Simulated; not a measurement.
## EuNi2As2: parallel and opposed starts

Wanted: the moments of EuNi2As2 and the energy of each order that was tried.

Program: an electronic-structure code. Level of theory: LDA with U = 6 eV on Eu f; plane-wave spin-polarised DFT, collinear, default PAW files, self-consistent single point. Results are calculated unless marked as measured.

The experiments to compare with:

“Spiral magnetic ordering of the Eu moments in EuNi2As2” (2018, arxiv:1811.07343) reports for EuNi2As2, tetragonal ThCr2Si2 type, by single-crystal neutron diffraction (Bi-flux-grown single crystal, 2 K): moment (ordered Eu moment, in the ab plane) 6.75 ± 0.06 μB [refined with spiral model; absorption correction was difficult for the irregularly shaped …].

Report form: the programs' logs are mostly left out.

## 1. Set-up

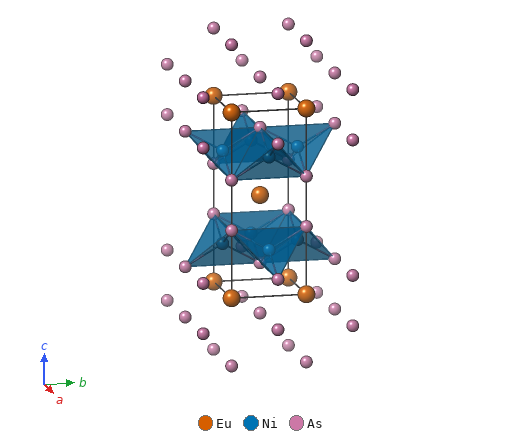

The cell as given, slightly off an axis (europium orange, nickel blue, arsenic pink). This picture shows the conventional cell, with its axes. Some periodic images of atoms are drawn too.

## 2. Run 1 (ferro +++)

The first start has every moment pointing the same way.

Contents of input.yaml:

```yaml
crystal:
  lattice:
    - [-2.0437191904, 2.0437191904, 5.0633895075]
    - [2.0437191904, -2.0437191904, 5.0633895075]
    - [2.0437191904, 2.0437191904, -5.0633895075]
  atoms:
    - { symbol: Eu, position: [0.0, 0.0, 0.0], spin: 7.0 }
    - { symbol: Ni, position: [0.75, 0.25, 0.5], spin: 1.0 }
    - { symbol: Ni, position: [0.25, 0.75, 0.5], spin: 1.0 }
    - { symbol: As, position: [0.63540339, 0.63540339, 0.0] }
    - { symbol: As, position: [0.36459661, 0.36459661, 0.0] }
magnetization:
  spin_polarized: true
kpoints:
  mp_grid: { grid: [14, 14, 14] }
hamiltonian:
  xc: lda
  hubbard:
    sites: [{ species: Eu, l: f, u_eff: 6.0 }]
    projectors: ortho-atomic
scf:
  occupations: { method: fermi_dirac, width: 0.1 }
  lower_state_search: "off"
checkpoint:
  write: ground.run
  compress: false
  write_wavefunctions: false
  write_every: 100000
```

Run with:

```sh
dft run input.yaml --threads 4 --pin off --max-ram 8192MiB --backend cpu --events-out ev --progress --plain --runs-dir out
```

Run time: 62 s. Hardware: 4 threads of Arm Neoverse V2, shared host; peak memory 1.9 GiB.

Site moment by atom:

| atom | site moment (μB) |
| --- | --- |
| Eu1 | 6.88 |
| Ni2 | 0.00 |
| Ni3 | 0.00 |
| As4 | -0.01 |
| As5 | -0.01 |

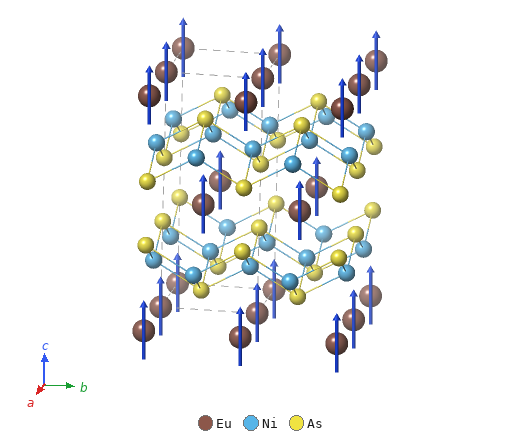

Site moment as arrows, the longest 6.88 μB. Up and down stand for the sign. Arrows give size and sign along the axis of quantisation, drawn up and down the page. 2×2×1 conventional cells are drawn. Some periodic images of atoms are drawn too.

The run ends ferromagnetic, with moments up to 6.88 μB; some typed moments fell under 0.15 μB.

## 3. Order 2, typed as ferri ++−

Now an order with opposed moments, at the same cutoff and smearing.

Edit input.yaml of step 2 so:

```diff
@@ -8,3 +8,3 @@
     - { symbol: Ni, position: [0.75, 0.25, 0.5], spin: 1.0 }
-    - { symbol: Ni, position: [0.25, 0.75, 0.5], spin: 1.0 }
+    - { symbol: Ni, position: [0.25, 0.75, 0.5], spin: -1.0 }
     - { symbol: As, position: [0.63540339, 0.63540339, 0.0] }
```

Wall time 1.8 min (4 threads); peak memory 1.9 GiB; 7.1 min of CPU time.

Site moment by atom:

| atom | site moment (μB) |
| --- | --- |
| Eu1 | 6.88 |
| Ni2 | 0.00 |
| Ni3 | 0.00 |
| As4 | -0.01 |
| As5 | -0.01 |

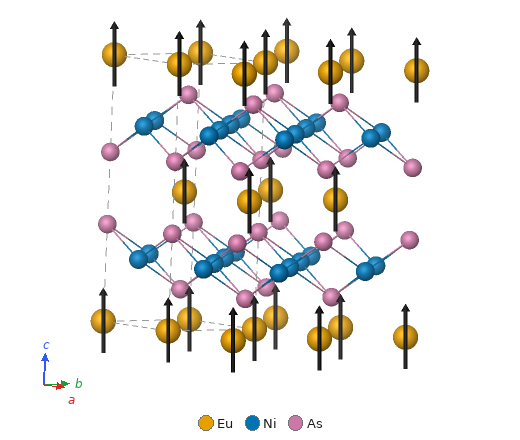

Site moment as arrows, the longest 6.88 μB. Up and down stand for the sign. Arrows give size and sign along the axis of quantisation, drawn up and down the page. 2×2×1 conventional cells are drawn. Some periodic images of atoms are drawn too.

The run ends ferromagnetic, with moments up to 6.88 μB; some typed moments fell under 0.15 μB.

## 4. Run 3 (antiferro q=(0,1/2,0) +−+−−+)

Wavevectors q are in fractions of the reciprocal vectors of the first cell as typed.

This order needs a doubled cell of 10 atoms.

input.yaml, the sections that differ from step 3:

```yaml
crystal:
  lattice:
    - [-2.0437191904, 2.0437191904, 5.0633895075]
    - [4.0874383808, -4.0874383808, 10.126779015]
    - [2.0437191904, 2.0437191904, -5.0633895075]
  atoms:
    - { symbol: Eu, position: [0.0, 0.0, 0.0], spin: 7.0 }
    - { symbol: Eu, position: [0.0, 0.5, 0.0], spin: -7.0 }
    - { symbol: Ni, position: [0.75, 0.125, 0.5], spin: 1.0 }
    - { symbol: Ni, position: [0.75, 0.625, 0.5], spin: -1.0 }
    - { symbol: Ni, position: [0.25, 0.375, 0.5], spin: -1.0 }
    - { symbol: Ni, position: [0.25, 0.875, 0.5], spin: 1.0 }
    - { symbol: As, position: [0.63540339, 0.317701695, 0.0] }
    - { symbol: As, position: [0.63540339, 0.817701695, 0.0] }
    - { symbol: As, position: [0.36459661, 0.182298305, 0.0] }
    - { symbol: As, position: [0.36459661, 0.682298305, 0.0] }
kpoints:
  mp_grid: { grid: [14, 7, 14] }
# magnetization, hamiltonian, scf, checkpoint: as in step 3
```

Elapsed: 3.4 min, on 4 threads; peak memory 7.4 GiB.

Site moment by atom:

| atom | site moment (μB) |
| --- | --- |
| Eu1 | 6.88 |
| Eu2 | -6.88 |
| Ni3 | -0.01 |
| Ni4 | 0.01 |
| Ni5 | 0.01 |
| Ni6 | -0.01 |
| As7 | 0.00 |
| As8 | 0.00 |
| As9 | 0.00 |
| As10 | 0.00 |

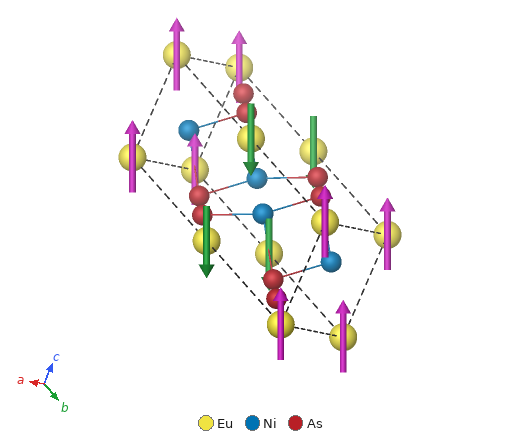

Site moment as arrows, the longest 6.88 μB. Up and down stand for the sign. Arrows give size and sign along the axis of quantisation, drawn up and down the page. The two directions have two colours. Some periodic images of atoms are drawn too.

The run ends antiferromagnetic, with moments up to 6.88 μB; some typed moments fell under 0.15 μB, 0.0872 meV an atom above the first run in free energy.

## 5. Start 4: antiferro q=(0,1/2,0) +−+−+−

The cell is doubled to 10 atoms to hold this order.

Edit input.yaml of step 4 so:

```diff
@@ -10,4 +10,4 @@
     - { symbol: Ni, position: [0.75, 0.625, 0.5], spin: -1.0 }
-    - { symbol: Ni, position: [0.25, 0.375, 0.5], spin: -1.0 }
-    - { symbol: Ni, position: [0.25, 0.875, 0.5], spin: 1.0 }
+    - { symbol: Ni, position: [0.25, 0.375, 0.5], spin: 1.0 }
+    - { symbol: Ni, position: [0.25, 0.875, 0.5], spin: -1.0 }
     - { symbol: As, position: [0.63540339, 0.317701695, 0.0] }
```

Wall time 6.4 min (4 threads); peak memory 7.2 GiB.

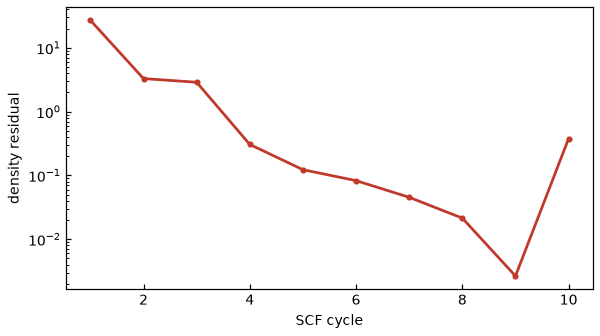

Residual by cycle in this run.

The run was cut off at its time limit.

After 10 cycles the residual stands at 0.38.

## 6. Order 5, typed as antiferro q=(1/2,1/2,1/2) +−+−+−

A self-consistent run from these starting moments shows which magnetic state they lead to.

This order needs a doubled cell of 10 atoms.

This run holds the same structure in another cell (a 5.830 → 11.660 Å, b 11.660 → 10.127 Å, c 5.830 → 4.087 Å, α 139.0 → 90.0°, β 139.0 → 69.5°, γ 59.4 → 29.7°).

input.yaml, the sections that differ from step 5:

```yaml
crystal:
  lattice:
    - [-4.0874383808, 4.0874383808, 10.126779015]
    - [0.0, 0.0, 10.126779015]
    - [0.0, 4.0874383808, 0.0]
  atoms:
    - { symbol: Eu, position: [0.0, 0.0, 0.0], spin: 7.0 }
    - { symbol: Eu, position: [0.5, 0.0, 0.0], spin: -7.0 }
    - { symbol: Ni, position: [0.0, 0.25, 0.5], spin: 1.0 }
    - { symbol: Ni, position: [0.5, 0.25, 0.5], spin: -1.0 }
    - { symbol: Ni, position: [0.5, 0.75, 0.5], spin: 1.0 }
    - { symbol: Ni, position: [0.0, 0.75, 0.5], spin: -1.0 }
    - { symbol: As, position: [0.0, 0.63540339, 0.0] }
    - { symbol: As, position: [0.5, 0.63540339, 0.0] }
    - { symbol: As, position: [0.0, 0.36459661, 0.0] }
    - { symbol: As, position: [0.5, 0.36459661, 0.0] }
kpoints:
  mp_grid: { grid: [7, 14, 14] }
# magnetization, hamiltonian, scf, checkpoint: as in step 5
```

It took 2.6 min on 4 threads; peak memory 3.6 GiB; 10 min of CPU time.

The run ends antiferromagnetic, with moments up to 6.89 μB; some typed moments fell under 0.15 μB, 0.464 meV an atom below the first run in free energy.

## 7. Energies of the orders

Lowest of the starts tried; no proof of the ground state; magnetic atoms are those with over 0.25 μB in the lowest state with moments; «order kept» is no where a typed moment turned over or fell under 0.15 μB. Ranking, by row:

| typed order | final state | order kept | energy over the lowest (meV an atom) | energy (meV a magnetic atom) | largest moment (μB) | net moment (μB a cell) | atoms |
| --- | --- | --- | --- | --- | --- | --- | --- |
| antiferro q=(1/2,1/2,1/2) +-+-+- | antiferromagnetic | no | 0 | 0 | 6.885 | 0 | 10 |
| ferri ++- | ferromagnetic | no | 0.464 | 2.321 | 6.884 | 7.025 | 5 |
| ferro +++ | ferromagnetic | no | 0.464 | 2.321 | 6.884 | 7.025 | 5 |
| antiferro q=(0,1/2,0) +-+--+ | antiferromagnetic | no | 0.551 | 2.757 | 6.882 | 0 | 10 |

## 8. Outcome

- lowest state found: antiferromagnetic (typed antiferro q=(1/2,1/2,1/2) +−+−+−)
- largest site moment in that state: 6.89 μB
- net moment a cell in that state: 0 μB
- next state: ferromagnetic, 2.32 meV a magnetic atom higher

What this shows: Of the runs that finished, the antiferromagnetic state from the start «antiferro q=(1/2,1/2,1/2) +−+−+−» lies lowest, with moments up to 6.89 μB, 2.3 meV a magnetic atom below the next, a ferromagnetic state. Not in the ranking, since the run did not finish: «antiferro q=(0,1/2,0) +−+−+−».

What this leaves open: Only free energies at a smearing of 0.1 eV are compared; with states at the Fermi level the differences shift at zero width. Only 3 distinct end states were reached, which is no proof of the ground state: further patterns and wavevectors are not in the ranking. Computed site moments are spin alone, inside a sphere; measured ones hold the orbital part as well. The cell is a computed entry of a database, at its computed volume; whether it is the phase that this substance takes at low temperature was not checked, so the results belong to this structure alone. The program's own search for lower states was off in the run that this rests on. The 4f shell is half filled, so it carries no orbital moment to first order.

Calculation against experiment:

| quantity | measured | LDA with U = 6 eV on Eu f |
| --- | --- | --- |
| moment (Eu) (μB) | 6.75 | 6.89 (+2.0 %) |

Measured values from arxiv:1811.07343 (2018).

Verdict: The moment is off by +2.0 %. No cell relaxation is part of this session.

[Logs and program files are shortened in this print: banners, set-up blocks, solver, clock and traceback lines can be left out without a mark of their own.]

[Logs are printed without paths, hosts, clocks, repeated set-up lines and the standing remarks that a program may print on its own settings, such as how far it seeks lower states.]

[Hosts, paths, dates, database ids (printed as entryN), source tags and the programs' standing remarks are cut or masked in the printed files.]

[Where a cell is said to come from a database of computed structures, the database is the Materials Project.]
